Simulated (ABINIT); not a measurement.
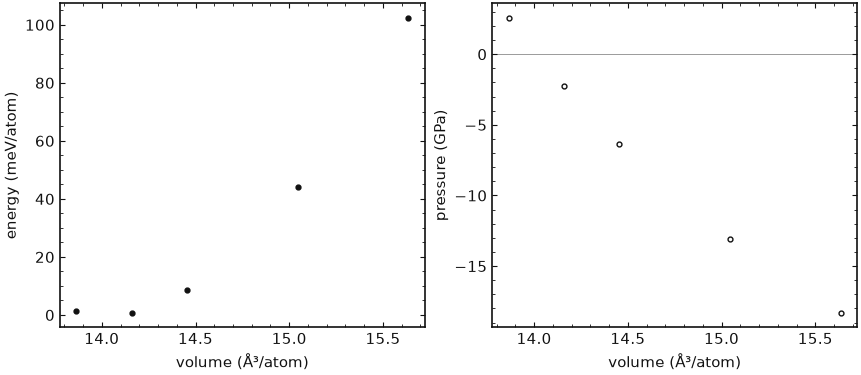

The picture above shows the energy and pressure against volume for Pd, space group Fm-3m (No. 225).

Starting cell:
```yaml
crystal:
  lattice:
    - [0.00000, 1.94650, 1.94650]
    - [1.94650, 0.00000, 1.94650]
    - [1.94650, 1.94650, 0.00000]
  atoms:
    - { symbol: Pd, position: [0.00000, 0.00000, 0.00000] }
```

Computed with ABINIT 10.8.3: plane-wave DFT, no spin polarisation; energies at scaled volumes of the given cell, shape and fractions fixed, counted from the fit's minimum, third-order Birch-Murnaghan fit. Level: BP86 with D3(BJ).

```
         setting                      value
          k mesh                   12×12×12
     occupations                Fermi–Dirac
  smearing width                    0.05 eV
      potentials           JTH PAW PBE v2.0
     wave cutoff                   625.9 eV
program settings  ecut fine grid 1224.51 eV
```

The points at volume 14.750 Å³/atom and 15.340 Å³/atom are left out of the plot. What values does the calculation give there?

| volume (Å³/atom) | energy (meV/atom) | pressure (GPa) |
| --- | --- | --- |
| 14.750 | 23 | −9.84 |
| 15.340 | 71 | −15.78 |

Note: pressures at fixed basis lie under the slope of the energies.

Cost: the BP86+D3(BJ) equation of state behind this took 2.7 min (wall time) on one thread of Arm Neoverse V2. Command: `abinit run.abi > log 2>&1`. The host was shared, so the time is rough.
